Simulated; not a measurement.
## CsPbCl3, mode at q = (-0.5, -0.5, -0.5) of 47.9i cm⁻¹, pattern of space group no. 167: energy from the parent against largest atomic shift, fitted and tested on a withheld row

System: CsPbCl3, mode at q = (-0.5, -0.5, -0.5) of 47.9i cm⁻¹, pattern of space group no. 167, 2 Cs, 2 Pb and 6 Cl in the cell. Cell as run: a = 7.946, b = 7.946, c = 7.946 Å, angles 90.0, 60.0, 60.0°, 10 atoms. From the study “What CsPbCl3 (Pm-3m) distorts into”.

Method: DFT PBEsol, scalar-relativistic, plane waves, PAW; PAW set soft_1. Settings shared by all rows: cutoff 420 eV. Each path keeps the symmetry of its pattern, so a lower phase may lie along a pattern not tried. Spin-orbit coupling is left out, which can matter for the heavy elements here.

Results; the value marked ? is withheld:

| largest atomic shift (Å) | energy from the parent (meV/atom) |
| --- | --- |
| 0 | 0.00 |
| 0.04 | ? |
| 0.08 | -0.57 |
| 0.14 | -1.68 |
| 0.22 | -3.89 |
| 0.32 | -7.15 |
| 0.45 | -10.16 |
| 0.6 | -6.78 |

Choose a law, fit it, and give the withheld energy from the parent (largest atomic shift = 0.04 Å).

**Law.** Measured from the parent, where it is zero, the energy is expanded in even powers of the amplitude, as for a mode whose two signs are alike. In symbols, E = c2 u² + c4 u⁴ + c6 u⁶, with energy from the parent in meV/atom.

**Fit.** Least squares on 6 rows gives c2 = -89.714, c4 = 193.171 and c6 = 10.3327.

| largest atomic shift (Å) | computed | fit | computed − fit |
| --- | --- | --- | --- |
| 0.08 | -0.57 | -0.566 | -0.004 |
| 0.14 | -1.68 | -1.684 | 0.004 |
| 0.22 | -3.89 | -3.888 | -0.002 |
| 0.32 | -7.15 | -7.150 | 0.000 |
| 0.45 | -10.16 | -10.160 | 0.000 |
| 0.6 | -6.78 | -6.780 | 0.000 |

The quadratic term is negative, so the parent is unstable along this mode; the fit's minimum lies at u = 0.478 Å, 10.3 meV/atom down.

**Prediction.** At largest atomic shift = 0.04 Å the law predicts -0.143 meV/atom. The computed value is -0.14 meV/atom, within one unit of its last digit of the prediction. The row lies between zero, where the law vanishes, and the first fitted row, so this is an interpolation. The miss is of the size of the rounding of the printed values.

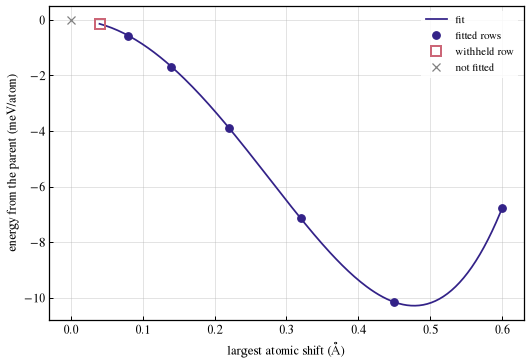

The rows, the fitted law and the withheld row.

Wall times in the study that this comes from, which may hold more runs than are used here (PBEsol, CsPbCl3, cutoff 420 eV), all on 4 threads of Arm Neoverse V1, shared host:

| run | atoms | k-mesh | q-mesh | runs | wall time |
| --- | --- | --- | --- | --- | --- |
| SCF | 5 | 4×4×4 | – | 1 | 1.3 s |
| cell relaxation | 5 | 6×6×6 | – | 2 | 4.8 to 8.2 s each |
| DFPT phonons and Raman tensors | 5 | 6×6×6 | – | 1 | 5.2 min |
| cell relaxation | 5 | 8×8×8 | – | 1 | 7.1 s |
| DFPT phonons and Raman tensors | 5 | 8×8×8 | – | 1 | 6.5 min |
| DFPT phonons | 5 | 8×8×8 | 2×2×2 | 3 | 6.3 to 8.5 min each |
| SCF | 5 | 8×8×8 | – | 2 | 3.2 to 3.3 s each |
| SCF | 10 | 6×6×6 | – | 16 | 6.6 to 14 s each |
| cell relaxation | 10 | 6×6×6 | – | 2 | 25 to 65 s each |

[Hosts, paths, dates, database ids (printed as entryN), source tags and the programs' standing remarks are cut or masked in the printed files.]
